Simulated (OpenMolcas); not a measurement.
## Geometry relaxation of BBrF2 (part 1 of 4)

System: BBrF2.
Method: B97-1/pcseg-0, RKS (OpenMolcas 26.06).

The geometry comes from this level: PBE0-D4/def2-TZVP.

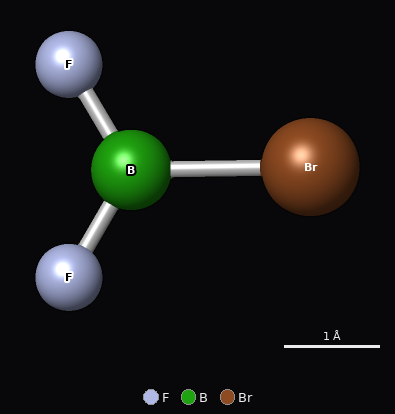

Figure 1. The starting structure (ball-and-stick view, seen on its broad side). Bond lengths as drawn: B–Br 1.90 Å and B–F 1.31 Å.

## Summary

```csv
quantity,value
outcome,converged
total energy,−2794.909763 hartree
basis functions,49
HOMO,−8.99 eV
LUMO,−0.97 eV
dipole moment,0.15 debye
hardware,"1 thread of Arm Neoverse V1, 24 GiB of memory available, shared host"
wall time,18 s
peak memory,0.39 GiB
```

## Input
```
* BBrF2 Kohn-Sham DFT
&GATEWAY
BasLib=$CurrDir
Coord
4
bohr
F     -0.40751944    -2.58229185    -0.20762421
B     -0.24177156    -0.11967636    -0.04302906
F     -2.29114175     1.24652004    -0.27259299
Br     2.94043275     1.45544816     0.52324627
Basis=pcseg-0
Group=NoSym
>>> EXPORT MOLCAS_MAXITER=40
>>> Do While
&SEWARD
&SCF
KSDFT=HYB_GGA_XC_B97_1
PrOrbitals=0
&SLAPAF
>>> EndDo
```

Run as:
```bash
export MOLCAS_MEM=1860
pymolcas job.inp > job.log
```

## What the program printed
```
--- Start Module: gateway ---

                                              &GATEWAY

                       available to each process: 1.9 GB of memory, 1 thread

 Basis Set     1 Label: F.PCSEG-0
 Basis set is read from library:.
 basistype.tbl is not found

 Basis Set     2 Label: B.PCSEG-0
 Basis set is read from library:.
 basistype.tbl is not found

 Basis Set     3 Label: F.PCSEG-0
 Basis set is read from library:.
 basistype.tbl is not found

 Basis Set     4 Label: BR.PCSEG-0
 Basis set is read from library:.
 basistype.tbl is not found

++    Symmetry information:
      ---------------------

                    Character Table for C1

                             E
                    a        1  x, y, xy, Rz, z, xz, Ry, yz, Rx, I
--

++    Basis set information:
      ----------------------

      Basis set label: F.PCSEG-0.........

      Electronic valence basis set:
      ------------------
      Associated Effective Charge   9.000000 au
      Associated Actual Charge      9.000000 au
      Nuclear Model: Point charge

      Shell  nPrim  nBasis  Cartesian Spherical Contaminant
         s       6       3        X
         p       3       2        X

      Basis set label: B.PCSEG-0.........

      Electronic valence basis set:
      ------------------
      Associated Effective Charge   5.000000 au
      Associated Actual Charge      5.000000 au
      Nuclear Model: Point charge

      Shell  nPrim  nBasis  Cartesian Spherical Contaminant
         s       6       3        X
         p       3       2        X

      Basis set label: F.PCSEG-0.........

      Electronic valence basis set:
      ------------------
      Associated Effective Charge   9.000000 au
      Associated Actual Charge      9.000000 au
      Nuclear Model: Point charge

      Shell  nPrim  nBasis  Cartesian Spherical Contaminant
         s       6       3        X
         p       3       2        X

      Basis set label: BR.PCSEG-0.........

      Electronic valence basis set:
      ------------------
      Associated Effective Charge  35.000000 au
      Associated Actual Charge     35.000000 au
      Nuclear Model: Point charge

      Shell  nPrim  nBasis  Cartesian Spherical Contaminant
         s      11       5        X
         p       8       4        X
         d       4       1                 X
--

++    Molecular structure info:
      -------------------------

                    ************************************************
                    **** Cartesian Coordinates / bohr, angstrom ****
                    ************************************************

     Center  Label                x              y              z                     x              y              z
        1      F1              -0.407519      -2.582292      -0.207624             -0.215650      -1.366490      -0.109870
        2      B2              -0.241772      -0.119676      -0.043029             -0.127940      -0.063330      -0.022770
        3      F3              -2.291142       1.246520      -0.272593             -1.212420       0.659630      -0.144250
        4      BR4              2.940433       1.455448       0.523246              1.556010       0.770190       0.276890

                    ***************************************
                    *    InterNuclear Distances / bohr    *
                    ***************************************

               1 F1            2 B2            3 F3            4 BR4
    1 F1       0.000000
    2 B2       2.473669        0.000000
    3 F3       4.267558        2.473684        0.000000
    4 BR4      5.295876        3.595568        5.295884        0.000000

                    *******************************************
                    *    InterNuclear Distances / angstrom    *
                    *******************************************

               1 F1            2 B2            3 F3            4 BR4
    1 F1       0.000000
    2 B2       1.309009        0.000000
    3 F3       2.258295        1.309017        0.000000
    4 BR4      2.802457        1.902693        2.802461        0.000000

                    **************************************
                    *    Valence Bond Angles / degree    *
                    **************************************
                          Atom centers                 Phi
                      1 F1       2 B2       3 F3       119.22
--

            Nuclear Potential Energy            222.99494013 au

--- Stop Module: gateway /rc=_RC_ALL_IS_WELL_ ---

>>> EXPORT MOLCAS_MAXITER = 40

--- Start Module: seward ---

                                              &SEWARD

                       available to each process: 1.9 GB of memory, 1 thread

               SEWARD will generate:
                  Multipole Moment integrals up to order  2
                  Kinetic Energy integrals
                  Nuclear Attraction integrals (point charge)
                  One-Electron Hamiltonian integrals
                  Velocity integrals
                  Orbital angular momentum around (  1.3924   0.6892   0.2478 )
                  Velocity quadrupole around (  1.3924   0.6892   0.2478 )
                  Two-Electron Repulsion integrals

                   Integrals are discarded if absolute value <: 1.00E-14
                   Integral cutoff threshold is set to       <: 1.00E-16

            Nuclear Potential Energy            222.99494013 au

      Basis set specifications :
      Symmetry species         a
      Basis functions           49

--- Stop Module: seward /rc=_RC_ALL_IS_WELL_ ---

--- Start Module: scf ---

                                                &SCF

                       available to each process: 1.9 GB of memory, 1 thread

 ###############################################################################
 ###     Minimized-density-differences option turned off!                    ###
 ###############################################################################
++    Input section:
      --------------

      Header of the integral files:

      Cartesian coordinates in angstrom:
      -----------------------------------------------------
      No.  Label        X            Y            Z
      -----------------------------------------------------
       1   F1        -0.21565000  -1.36649000  -0.10987000
       2   B2        -0.12794000  -0.06333000  -0.02277000
       3   F3        -1.21242000   0.65963000  -0.14425000
       4   BR4        1.55601000   0.77019000   0.27689000
      -----------------------------------------------------
      Nuclear repulsion energy =  222.99494013
--

++    Orbital specifications:
      -----------------------

      Symmetry species               1
                                     a
      Frozen orbitals                0
      Occupied orbitals             29
      Secondary orbitals            20
      Deleted orbitals               0
      Total number of orbitals      49
      Number of basis functions     49
--

      Molecular charge                           0.000

      Numerical integration parameters
      --------------------------------
      Radial quadrature type:                         MHL
      Size of radial grid:                            75
      Lebedev angular grid:                           29
      Angular grid pruned with the crowding factor:  3.00E+00
                                 and fading factor:  6.00E+00
      Screening threshold for integral computation:   1.00E-11
      Radial quadrature accuracy:                     1.00E-25
      Maximum batch size:                             128
      AO values are stored on disk
      The same grid will be used for all iterations.

      DFT functional specifications
      -----------------------------
      Using Libxc version: 6.2.2
      Please cite the following reference:
      S. Lehtola, C. Steigemann, M. J.T. Oliveira, and M. A.L. Marques.,  SoftwareX 7, 1–5 (2018) doi:10.1016/j.softx.2017.11.002

      * Becke 97-1

++    Optimization specifications:
      ----------------------------

      SCF Algorithm: Conventional
      D(i)-D(i-1) density differences are used
      Number of density matrices in core                 5
      Maximum number of NDDO SCF iterations            400
      Maximum number of HF SCF iterations              400
      Threshold for SCF energy change             1.00E-09
      Threshold for density matrix                1.00E-04
      Threshold for Fock matrix                   1.50E-04
      Threshold for linear dependence             1.00E-09
      Threshold at which DIIS is turned on        1.50E-01
      Maximum depth in the DIIS procedure                5
      Maximum depth in the BFGS Hessian update          30
      Threshold at which QNR/C2DIIS is turned on  7.50E-02
      Threshold for Norm(delta) (QNR/C2DIIS)      1.00E-03
      All orbitals punched on: SCFORB
--

      Input vectors read from INPORB
      Orbital file label: *Guess orbitals

++ Convergence information
                                   [...]      iterations: Energy and convergence statistics

Iter     Tot. [...]      One-elec.       Two-elec.     Energy      Max Dij or  Max Fij      DNorm      TNorm      AccCon     Time
         Energy          Energy          Energy        Change      Delta Norm                                                in Sec.

 The total and one-electron energies are shifted by a value of      2000. a.u.

   1  -794.587058395 -2425.851426922  1408.269428397   0.00E+00    4.85E-01*   5.63E-01*    1.39E+01   3.60E+02   None         0.
   2  -794.539680609 -2423.855477010  1406.320856270   4.74E-02*   9.38E-02*   1.07E-01*    3.32E+00   3.60E+02   EDIIS        0.
   3  -794.890382898 -2426.051695025  1408.166371995  -3.51E-01*   2.79E-02*   2.39E-02*    8.41E-01   3.60E+02   c2DIIS       0.
   4  -794.902783649 -2425.346149906  1407.448426125  -1.24E-02*   2.35E-02*   7.05E-03*    1.40E-01   3.60E+02   QNRc2DIIS    0.
   5  -794.902854309 -2425.223137500  1407.325343060  -7.07E-05*   1.17E-02*   6.06E-03*    1.14E-01   3.60E+02   QNRc2DIIS    0.
   6  -794.903179948 -2425.444488020  1407.546367940  -3.26E-04*   1.20E-03*   1.08E-03*    5.72E-02   3.60E+02   QNRc2DIIS    0.
   7  -794.903184769 -2425.383645410  1407.485520510  -4.82E-06*   4.46E-04    3.05E-04*    7.58E-03   3.60E+02   QNRc2DIIS    0.
   8  -794.903185309 -2425.380882049  1407.482756609  -5.39E-07*   5.06E-05    3.41E-05     2.44E-03   3.60E+02   QNRc2DIIS    0.
   9  -794.903185317 -2425.383305963  1407.485180515  -7.97E-09*   3.82E-06    1.36E-06     3.85E-04   3.60E+02   QNRc2DIIS    0.
  10  -794.903185317 -2425.383265487  1407.485140039  -2.36E-11    4.64E-07    1.35E-07     2.85E-05   3.60E+02   QNRc2DIIS    0.

       Convergence after  10 Iterations
--

 *****************************************************************************************************************************
 *                                             SCF/KS-DFT Program, Final results                                             *
 *                                                       Final Results                                                       *
 *****************************************************************************************************************************

::    Total KS-DFT energy                           -2794.9031853167
      One-electron energy                           -4425.3832654869
      Two-electron energy                            1407.4851400391
      Nuclear repulsion energy                        222.9949401312
      Kinetic energy (interpolated)                  2792.8857830135
      Virial theorem                                    1.0007223361
      Total spin, S(S+1)                                0.0000000000
      Total spin, S                                     0.0000000000
      Max non-diagonal density matrix element           0.0000004383
      Max non-diagonal Fock matrix element              0.0000000190

      No orbitals printed

++    Molecular charges:
      ------------------

      Mulliken charges per centre
      ---------------------------

                F1      B2      F3      BR4
      Total    9.2793  4.2783  9.2793 35.1630

      N-E     -0.2793  0.7217 -0.2793 -0.1630

      Total electronic charge=   58.000000

      Total            charge=   -0.000000
--

++    Molecular properties:
      ---------------------

      Charge (e):
                      =   -0.0000
      Dipole Moment (debye):
      Origin of the operator (angstrom)=    0.7368    0.3647    0.1311
                   X= -9.3711E-02               Y= -4.6417E-02               Z= -1.6693E-02           Total=  1.0590E-01
      Quadrupole Moment (debye*angstrom):
      Origin of the operator (angstrom)=    0.7368    0.3647    0.1311
                  XX= -3.5758E+01              XY=  2.0425E-01              XZ= -5.8359E-01              YY= -3.6096E+01
                  YZ= -2.1400E-01              ZZ= -3.1885E+01
      In traceless form (debye*angstrom)
                  XX= -1.7669E+00              XY=  3.0638E-01              XZ= -8.7538E-01              YY= -2.2745E+00
                  YZ= -3.2101E-01              ZZ=  4.0414E+00
--

--- Stop Module: scf /rc=_RC_ALL_IS_WELL_ ---
--- Module scf spent 1 second ---

--- Start Module: slapaf ---

                                              &SLAPAF

                       available to each process: 1.9 GB of memory, 1 thread

--- Stop Module: slapaf /rc=_RC_INVOKED_OTHER_MODULE_ ---

--- Start Module: alaska ---

                                              &ALASKA

                       available to each process: 1.9 GB of memory, 1 thread

                     Threshold for contributions to the gradient: 1.000E-07

                    ********************************************
                    * Symmetry Adapted Cartesian Displacements *
                    ********************************************

           Irreducible representation : a
           Basis function(s) of irrep: x, y, xy, Rz, z, xz, Ry, yz, Rx, I

 Basis Label        Type   Center Phase
   1   F1           x         1     1
   2   F1           y         1     1
   3   F1           z         1     1
   4   B2           x         2     1
   5   B2           y         2     1
   6   B2           z         2     1
   7   F3           x         3     1
   8   F3           y         3     1
   9   F3           z         3     1
  10   BR4          x         4     1
  11   BR4          y         4     1
  12   BR4          z         4     1

                     No automatic utilization of translational and rotational invariance of the energy is employed.

 DFT contribution computed for a moving grid.

 Conventional ERI gradients!
```
